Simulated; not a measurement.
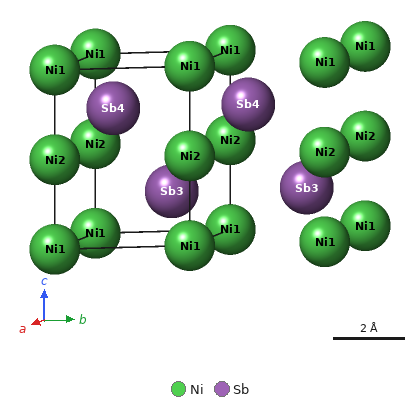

Figure 1. The structure as given in the input (spheres-only view of the cell of the calculation, repeated 1 × 2 × 1, seen slightly off an axis; atoms are numbered from 1 in the order of the input).

**NiSb: single-point calculation**

System: NiSb (P6₃/mmc, 4 atoms in the cell).
Method: DFT PBEsol, spin-orbit coupling, plane waves, PAW.

The structure derives from an entry of the Crystallography Open Database. It belongs to a series of runs on one base structure; here: spin-orbit coupling: topological invariants. Figures and captions count atoms from 1; the log counts them from 0 in places.

Log:
```
band count auto-derived: 100 (N_el = 66.0; filled up to band 66; 80 without output.topological_invariants, output.pair_interaction, output.eigenstates.de_dk, output.active_space.bands or, under a hybrid functional, output.transmission)
Engine: dft, x86_64-unknown-linux-gnu
Pseudopotentials: kind: paw_fr
Pseudopotential: Ni, paw_fr, valence charge 18, recommended cutoff 420 eV (normal), Ni.paw#standard-fr
Pseudopotential: Sb, paw_fr, valence charge 15, recommended cutoff 420 eV (normal), Sb.paw#standard-fr
Functional definition: PBEsol
  exchange = pbesol_x
  correlation = pbesol_c
non-collinear run that drives no moment, with spin-orbit: no starting moment large enough to seed its density (crystal.atoms[].spin), no starting occupations that ask for one, no magnetisation constraint and no magnetic field, so the semilocal B_xc is pinned to zero
Crystal: 4 atoms, lattice volume = 69.101 Å³
Basis set: ecut = 420 eV, 1385 PW (Γ), exchange–correlation on 54×54×72 points (8 copies of the dense FFT grid, shifted against one another)
Bands: 100, of which v1, the nominal top of the filled ones, is band 66 counted from 1 (65 counted from 0)
Symmetry: 24 space group operations + 24 with time reversal
Magnetic group: BNS 194.264 (UNI 1494), of the structure as read, at distance tolerance 4.1e-5 Å
k-points: 21 of 144
Projection manifold: j_resolved (fully-relativistic pseudo-atomic orbitals)
Non-local potential: Ni, projectors of the file, l = 0: 3, l = 1: 4, l = 2: 6, l = 3: 2
Non-local potential: Sb, projectors of the file, l = 0: 2, l = 1: 4, l = 2: 4, l = 3: 4
PAW form: soft (Blöchl's): semilocal exchange-correlation on the pseudo side does not see the compensation charge
PAW frozen core: Ni, regenerated for the run's functional, and the local potential with it (the file was generated under x = pbe(κ = 0.804, μ = 0.2195149727645171), c = pbe(β = 0.06672455060314922))
PAW frozen core: Sb, regenerated for the run's functional, and the local potential with it (the file was generated under x = pbe(κ = 0.804, μ = 0.2195149727645171), c = pbe(β = 0.06672455060314922))
PAW one-centre angular grid: Ni, 590 points (default); XC on 64 Gauss nodes
PAW one-centre angular grid: Sb, 590 points (default); XC on 64 Gauss nodes
Initial density: superposition of atomic densities (chi_scale 0.1, normalization cell, long waves kept (reshape's long-wave potential 0.00 eV rms))
Initial wavefunctions: pseudopotential atomic-orbital guess
Functional: x = pbesol(κ = 0.804, μ = 0.12345679012345678), c = pbesol(β = 0.046)
SCF iter   1: F=—  HF=-24436.923570 eV  |F-HF|=—  |Δ(HF+E_count)|=         —  Δρ=2.02e-1  dr2=2.70e1  dr2_m=0.00e0 (ungated)  ethr=3.10e-3  |M|=0.00e0 ∫|m|=0.00e0 μB  |m|>n=0.0e0 m-floor=0.0e0 τ_xc=0.0e0  β_m=0.30  ⟨swp⟩=6.7  Hψ=5065  notcnv=0  defer=308
preconditioner: auto → Resta (q_TF=auto, 2.707 Å⁻¹)  ε∞=2.9  [insulator: Δε(μ)=0.065 eV  Ē_g=22.950 eV  σ=0.050 eV  W_gap=0.59  n_scr=22 (ndim 8)  ℏωp=31.6 eV  f_vac=0.000  D(μ)=1.65/eV (n_scr^D=8)  ε∞_Penn≈2.9]
spin=Noncollinear: Resta preconditioning applied to the charge; magnetization (m_x, m_y, m_z) channels mix plain (no charge-response kernel on spin).
SCF iter   2: F=—  HF=-24434.037891 eV  |F-HF|=—  |Δ(HF+E_count)|=    2.89e0  Δρ=1.35e-1  dr2=6.19e0  dr2_m=0.00e0 (ungated)  ethr=3.10e-3  |M|=0.00e0 ∫|m|=0.00e0 μB  |m|>n=0.0e0 m-floor=0.0e0 τ_xc=0.0e0  β_m=0.25  ⟨swp⟩=3.7  Hψ=2077  notcnv=0  defer=586
SCF iter   3: F=—  HF=-24433.057926 eV  |F-HF|=—  |Δ(HF+E_count)|=   9.80e-1  Δρ=3.26e-2  dr2=1.48e0  dr2_m=0.00e0 (ungated)  ethr=3.10e-3  |M|=0.00e0 ∫|m|=0.00e0 μB  |m|>n=0.0e0 m-floor=0.0e0 τ_xc=0.0e0  β_m=0.45  ⟨swp⟩=2.1  Hψ=1543  notcnv=0  defer=582
SCF iter   4: F=—  HF=-24432.751035 eV  |F-HF|=—  |Δ(HF+E_count)|=   3.07e-1  Δρ=5.40e-2  dr2=1.54e0  dr2_m=0.00e0 (ungated)  ethr=2.24e-3  |M|=0.00e0 ∫|m|=0.00e0 μB  |m|>n=0.0e0 m-floor=0.0e0 τ_xc=0.0e0  β_m=0.56  ⟨swp⟩=2.3  Hψ=1394  notcnv=0  defer=592
SCF iter   5: F=—  HF=-24432.657861 eV  |F-HF|=—  |Δ(HF+E_count)|=   9.32e-2  Δρ=2.96e-2  dr2=4.35e-1  dr2_m=0.00e0 (ungated)  ethr=2.24e-3  |M|=0.00e0 ∫|m|=0.00e0 μB  |m|>n=0.0e0 m-floor=0.0e0 τ_xc=0.0e0  β_m=0.76  ⟨swp⟩=2.0  Hψ=1195  notcnv=0  defer=586
SCF iter   6: F=—  HF=-24432.615434 eV  |F-HF|=—  |Δ(HF+E_count)|=   4.24e-2  Δρ=3.27e-3  dr2=3.86e-3  dr2_m=0.00e0 (ungated)  ethr=6.59e-4  |M|=0.00e0 ∫|m|=0.00e0 μB  |m|>n=0.0e0 m-floor=0.0e0 τ_xc=0.0e0  β_m=0.68  ⟨swp⟩=2.0  Hψ=972  notcnv=0  defer=586
SCF iter   7: F=—  HF=-24432.615123 eV  |F-HF|=—  |Δ(HF+E_count)|=   3.11e-4  Δρ=9.33e-4  dr2=7.47e-4  dr2_m=0.00e0 (ungated)  ethr=5.86e-6  |M|=0.00e0 ∫|m|=0.00e0 μB  |m|>n=0.0e0 m-floor=0.0e0 τ_xc=0.0e0  β_m=0.84  ⟨swp⟩=2.0  Hψ=1449  notcnv=0  defer=588
SCF iter   8: F=—  HF=-24432.615008 eV  |F-HF|=—  |Δ(HF+E_count)|=   1.15e-4  Δρ=1.35e-4  dr2=1.29e-5  dr2_m=0.00e0 (ungated)  ethr=1.13e-6  |M|=0.00e0 ∫|m|=0.00e0 μB  |m|>n=0.0e0 m-floor=0.0e0 τ_xc=0.0e0  β_m=0.82  ⟨swp⟩=1.8  Hψ=836  notcnv=0  defer=588
SCF iter   9: F=—  HF=-24432.615018 eV  |F-HF|=—  |Δ(HF+E_count)|=   9.77e-6  Δρ=5.11e-5  dr2=2.12e-6  dr2_m=0.00e0 (ungated)  ethr=1.95e-8  |M|=0.00e0 ∫|m|=0.00e0 μB  |m|>n=0.0e0 m-floor=0.0e0 τ_xc=0.0e0  β_m=0.91  ⟨swp⟩=2.1  Hψ=1281  notcnv=0  defer=588
SCF iter  10: F=—  HF=-24432.615018 eV  |F-HF|=—  |Δ(HF+E_count)|=   1.73e-7  Δρ=1.38e-5  dr2=1.75e-7  dr2_m=0.00e0 (ungated)  ethr=3.21e-9  |M|=0.00e0 ∫|m|=0.00e0 μB  |m|>n=0.0e0 m-floor=0.0e0 τ_xc=0.0e0  β_m=0.90  ⟨swp⟩=3.0  Hψ=1432  notcnv=0  defer=588
SCF iter  11: F=-24432.615018 eV  HF=-24432.615018 eV  |F-HF|=1.78e-8  |Δ(HF+E_count)|=   3.00e-8  Δρ=7.37e-6  dr2=1.99e-8  dr2_m=0.00e0 (ungated)  ethr=1.52e-10  |M|=0.00e0 ∫|m|=0.00e0 μB  |m|>n=0.0e0 m-floor=0.0e0 τ_xc=0.0e0  ⟨swp⟩=10.4  Hψ=5354  notcnv=0
Converged-ψ floor refinement (derivative, response, wavefunction or occupation consumer): ⟨swp⟩=7.6  Hψ=8415  notcnv=0
SCF 1 converged in 11 iterations: F = -24432.615018 eV  dr2 = 1.99e-8
  greatest PAW one-centre occupation: 1.001 electrons in one spin orbital (limit 2), on the Ni atom at site 1 (counted from 0), in its partial waves of l = 1
```

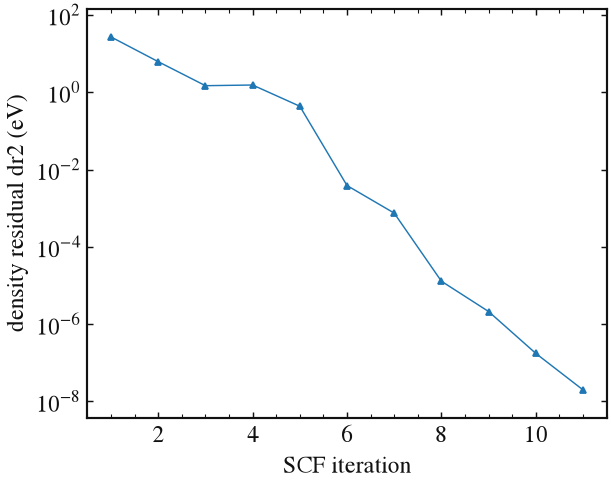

Figure 2. Convergence of the self-consistent field: density residual dr2 against the SCF iteration. The residual falls almost steadily, with no more than small rises.

```
NSCF: frozen V_eff on 24 k-points
SCF converged after 11 iterations
Magnetization: |M| = 0.0000 μB,  M = (+0.0000, +0.0000, +0.0000) μB
Absolute magnetization: 0.0000 μB (∫|m|)
  site 0: m = (+0.0000, +0.0000, +0.0000) μB, |m| = 0.0000 μB  (R = 1.06 Å)
  site 1: m = (+0.0000, +0.0000, +0.0000) μB, |m| = 0.0000 μB  (R = 1.06 Å)
  site 2: m = (+0.0000, +0.0000, +0.0000) μB, |m| = 0.0000 μB  (R = 1.08 Å)
  site 3: m = (+0.0000, +0.0000, +0.0000) μB, |m| = 0.0000 μB  (R = 1.08 Å)
Free energy (F): -24432.615018 eV
Harris-Foulkes:  -24432.615018 eV  (|F-HF|=1.78e-8)
Internal energy: -24432.610426 eV  (E = F + TS)
E sigma→0 (E₀):  -24432.612722 eV
Entropy (-TS):   -0.004592 eV (-1.148 meV/atom)
Fermi energy:    15.020219 eV
--- Per-component energies (eV) ---
  E_band       = -879.263800
  E_kinetic    = 988.991507
  E_local      = -11120.239585  (includes V_loc(G=0)·N_el)
  E_nonlocal   = 2013.611769
  E_hartree    = 4855.456502
  E_xc         = -445.876622
  E_vxc        = -414.476524  (∫ρ·V_xc dr)
  E_paw        = -12207.311399  (= ΣΔE_a)
  E_vpaw       = -2058.081979  (= ΣTr[D̂ρ^β])
  E_aug_tail   = 0.000954  (compensation charges beyond the density's cutoff)
  E_ewald      = -8518.310977
  E_core_change = 1.067424  (= ΣΔE_core)
  E_smearing   = -0.004592  (= −TS)
  E_closure    = -0.000000  (closes the sum)
  Σ components = -24432.615018   (vs F -24432.615018, Δ=0.00e0)
--- Forces (eV/Å), atoms counted from 1 ---
  atom   1  Ni     0.00000000    -0.00000000     0.00000000
  atom   2  Ni     0.00000000    -0.00000000     0.00000000
  atom   3  Sb     0.00000000     0.00000000    -0.00000000
  atom   4  Sb    -0.00000000    -0.00000000     0.00000000
  max |Σ_I F_I| component: 3.47e-18 eV/Å
--- Stress (GPa, compression-positive) ---
       -3.055440       0.000000       0.000000
        0.000000      -3.055440      -0.000000
        0.000000      -0.000000      -2.863195
  P = ⅓ Tr σ = -2.9914 GPa (-29.914 kbar)
--- Band table (eV; the first three rows and the last of 21) ---
  k-point 0: bands = ["-88.0255", "-88.0255", "-88.0180", "-88.0180", "-50.0828", "-50.0828", "-50.0630", "-50.0630", "-47.9045", "-47.9045", "-47.8962", "-47.8962", "-47.8832", "-47.8832", "-47.8256", "-47.8256", "-14.9008", "-14.9008", "-14.8756", "-14.8756", "-14.8741", "-14.8741", "-14.8642", "-14.8642", "-13.6664", "-13.6664", "-13.6526", "-13.6526", "-13.6385", "-13.6385", "-13.6252", "-13.6252", "-13.6250", "-13.6250", "-13.6170", "-13.6170", "2.0044", "2.0044", "6.5042", "6.5042", "8.7033", "8.7033", "10.9623", "10.9623", "11.0874", "11.0874", "11.7958", "11.7958", "12.3923", "12.3923", "12.3953", "12.3953", "12.7783", "12.7783", "12.9224", "12.9224", "13.5853", "13.5853", "13.6708", "13.6708", "14.9322", "14.9322", "15.2066", "15.2066", "15.7357", "15.7357", "17.2747", "17.2747", "17.5467", "17.5467", "18.0430", "18.0430", "18.9218", "18.9218", "20.1541", "20.1541", "21.2871", "21.2871", "21.4870", "21.4870", "22.7985", "22.7985", "22.9475", "22.9475", "23.6650", "23.6650", "24.9550", "24.9550", "24.9636", "24.9636", "25.2139", "25.2139", "25.5330", "25.5330", "25.5745", "25.5745", "26.8931", "26.8931", "27.2950", "27.2950"]
  k-point 1: bands = ["-88.0244", "-88.0244", "-88.0191", "-88.0191", "-50.0798", "-50.0798", "-50.0659", "-50.0659", "-47.9033", "-47.9033", "-47.8974", "-47.8974", "-47.8749", "-47.8749", "-47.8342", "-47.8342", "-14.8968", "-14.8968", "-14.8779", "-14.8779", "-14.8740", "-14.8740", "-14.8660", "-14.8660", "-13.6591", "-13.6591", "-13.6536", "-13.6536", "-13.6452", "-13.6452", "-13.6242", "-13.6242", "-13.6219", "-13.6219", "-13.6202", "-13.6202", "2.3571", "2.3571", "5.0420", "5.0420", "10.4693", "10.4693", "11.1869", "11.1869", "11.2865", "11.2865", "11.9915", "11.9915", "12.4261", "12.4261", "12.5142", "12.5142", "12.5294", "12.5294", "12.5821", "12.5821", "13.2877", "13.2877", "13.3424", "13.3424", "14.6744", "14.6744", "15.8145", "15.8145", "16.3223", "16.3223", "17.2084", "17.2084", "17.4505", "17.4505", "17.5203", "17.5203", "18.6472", "18.6472", "20.4927", "20.4927", "20.7997", "20.7997", "20.9036", "20.9036", "21.6382", "21.6382", "21.7131", "21.7131", "22.7363", "22.7363", "23.8426", "23.8426", "26.3273", "26.3273", "26.4223", "26.4223", "26.9485", "26.9485", "27.2989", "27.2989", "27.3935", "27.3935", "29.0554", "29.0554"]
  k-point 2: bands = ["-88.0217", "-88.0217", "-88.0217", "-88.0217", "-50.0728", "-50.0728", "-50.0728", "-50.0728", "-47.9003", "-47.9003", "-47.9003", "-47.9003", "-47.8547", "-47.8547", "-47.8547", "-47.8547", "-14.8873", "-14.8873", "-14.8873", "-14.8873", "-14.8701", "-14.8701", "-14.8701", "-14.8701", "-13.6522", "-13.6522", "-13.6522", "-13.6522", "-13.6416", "-13.6416", "-13.6416", "-13.6416", "-13.6182", "-13.6182", "-13.6182", "-13.6182", "3.3982", "3.3982", "3.3982", "3.3982", "11.7386", "11.7386", "11.7386", "11.7386", "11.8211", "11.8211", "11.8211", "11.8211", "12.1376", "12.1376", "12.1376", "12.1376", "12.8789", "12.8789", "12.8789", "12.8789", "12.8892", "12.8892", "12.8892", "12.8892", "15.1277", "15.1277", "15.1277", "15.1277", "16.8227", "16.8227", "16.8227", "16.8227", "17.1920", "17.1920", "17.1920", "17.1920", "20.1200", "20.1200", "20.1200", "20.1200", "20.6268", "20.6268", "20.6268", "20.6268", "20.6633", "20.6633", "20.6633", "20.6633", "21.9484", "21.9484", "21.9484", "21.9484", "28.9651", "28.9651", "28.9651", "28.9651", "29.1500", "29.1500", "29.1500", "29.1500", "30.0812", "30.0812", "30.0812", "30.0812"]
  k-point 20: bands = ["-88.0217", "-88.0217", "-88.0217", "-88.0217", "-50.0730", "-50.0730", "-50.0729", "-50.0729", "-47.9007", "-47.9007", "-47.9006", "-47.9006", "-47.8547", "-47.8547", "-47.8547", "-47.8547", "-14.8892", "-14.8892", "-14.8861", "-14.8861", "-14.8644", "-14.8644", "-14.8618", "-14.8618", "-13.6594", "-13.6594", "-13.6440", "-13.6440", "-13.6410", "-13.6410", "-13.6254", "-13.6254", "-13.6161", "-13.6161", "-13.6158", "-13.6158", "5.4014", "5.4014", "5.4096", "5.4096", "9.3055", "9.3055", "9.4244", "9.4244", "9.7468", "9.7468", "9.9357", "9.9357", "12.1448", "12.1448", "12.2111", "12.2111", "12.8571", "12.8571", "12.9044", "12.9044", "12.9160", "12.9160", "13.0299", "13.0299", "13.5350", "13.5350", "13.5580", "13.5580", "13.6604", "13.6604", "13.7228", "13.7228", "19.0189", "19.0189", "19.2337", "19.2337", "22.2345", "22.2345", "22.2654", "22.2654", "22.5320", "22.5320", "22.8476", "22.8476", "23.5117", "23.5117", "23.5260", "23.5260", "24.0684", "24.0684", "24.0876", "24.0876", "25.1167", "25.1167", "25.1269", "25.1269", "32.7713", "32.7713", "32.7743", "32.7743", "33.0282", "33.0282", "33.1735", "33.1735"]
--- Löwdin populations: 4 sites ---
  site symbol       q [e]
     0     Ni     17.6425
     1     Ni     17.6425
     2     Sb     15.1206
     3     Sb     15.1206
  spilling = 0.007178 (of n_electrons = 66.000000)
--- Topological invariants of the lowest 66 bands, as many as the electrons (of this functional, at the state reached) ---
  no Z2 indices: the filled and the empty bands touch
  bands 66 and 67 are not found separated in these cells of the mesh, within one of each symmetry-equivalent set of those that the search began with, neighbours on one line: 11
    smallest gap kept 0 eV, known to 6.3e-4 eV, at k = (0.3333, 0.6667, 0.5000) in reciprocal vectors, cells: 11
  smallest direct gap kept (no minimum is searched for): 0 eV, known to 6.3e-4 eV, at k = (0.0000, 0.3333, -0.5000) in reciprocal vectors
  plane       ν
  k1 = 0      –   in a cell that reaches it, or an image of one, bands 66 and 67 touch: smallest gap kept 0 eV, known to 6.3e-4 eV, at k = (0.0000, 0.3333, 0.5000) in reciprocal vectors
  k1 = 1/2    –   in a cell that reaches it, or an image of one, bands 66 and 67 touch: smallest gap kept 0 eV, known to 6.3e-4 eV, at k = (0.0000, 0.6667, 0.5000) in reciprocal vectors
  k2 = 0      –   in a cell that reaches it, or an image of one, bands 66 and 67 touch: smallest gap kept 0 eV, known to 6.3e-4 eV, at k = (0.0000, 0.3333, 0.5000) in reciprocal vectors
  k2 = 1/2    –   in a cell that reaches it, or an image of one, bands 66 and 67 touch: smallest gap kept 0 eV, known to 6.3e-4 eV, at k = (0.0000, 0.6667, 0.5000) in reciprocal vectors
  k3 = 0      1
  k3 = 1/2    –   in a cell that reaches it, or an image of one, bands 66 and 67 touch: smallest gap kept 0 eV, known to 6.3e-4 eV, at k = (0.0000, 0.3333, 0.5000) in reciprocal vectors
```

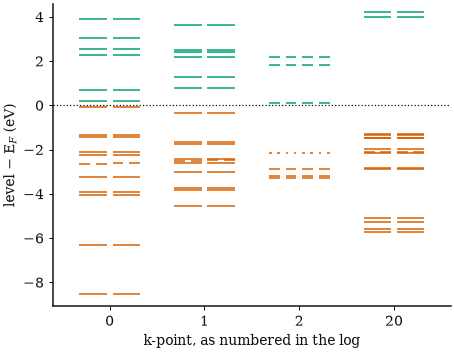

Figure 3. Kohn–Sham levels near the Fermi level (dotted) at the few k-points that the log prints; levels within 0.02 eV of each other stand side by side. The system is metallic on the full mesh.

The run was set up as follows.

Input file:
```yaml
crystal:
  lattice:
    - [3.9400000579, 0.0, 0.0]
    - [-1.9700000289, 3.412140141, 0.0]
    - [0.0, 0.0, 5.1400001269]
  atoms:
    - { symbol: Ni, position: [0.0, 0.0, 0.0] }
    - { symbol: Ni, position: [0.0, 0.0, 0.5] }
    - { symbol: Sb, position: [0.3333333333, 0.6666666667, 0.25] }
    - { symbol: Sb, position: [0.6666666667, 0.3333333333, 0.75] }
basis:
  ecutwfc: 420
  ecutrho_ratio: 4
kpoints:
  mp_grid: { grid: [6, 6, 4] }
hamiltonian:
  xc: pbesol
scf:
  occupations: { method: gaussian, width: 0.05 }
output:
  forces: true
  stress: true
  eigenvalues: true
  populations: true
  topological_invariants: true
magnetization:
  noncollinear: true
  spin_orbit: true
```

Launch command:
```bash
dft run input.yaml --threads 4 --pin off --max-ram 9216MiB --backend cpu --events-out ev --progress --plain --runs-dir out
```

Key numbers:

- outcome: converged
- space group (tolerance 0.01 Å): P6₃/mmc (194)
- electrons treated: 66
- free energy: −24432.6150 eV
- Fermi energy: 15.020 eV
- gap on the k-point mesh: none (metallic)
- net moment of the cell: 0.00 μB
- integrated absolute moment: 0.00 μB
- pressure: −2.99 GPa
- largest force (length of the vector): under 0.001 eV/Å
- hardware: 4 threads of AMD EPYC (Zen 5), 64 GiB of memory available, shared host
- wall time: 4.6 min (CPU time 17 min)
- peak memory: 2.4 GiB
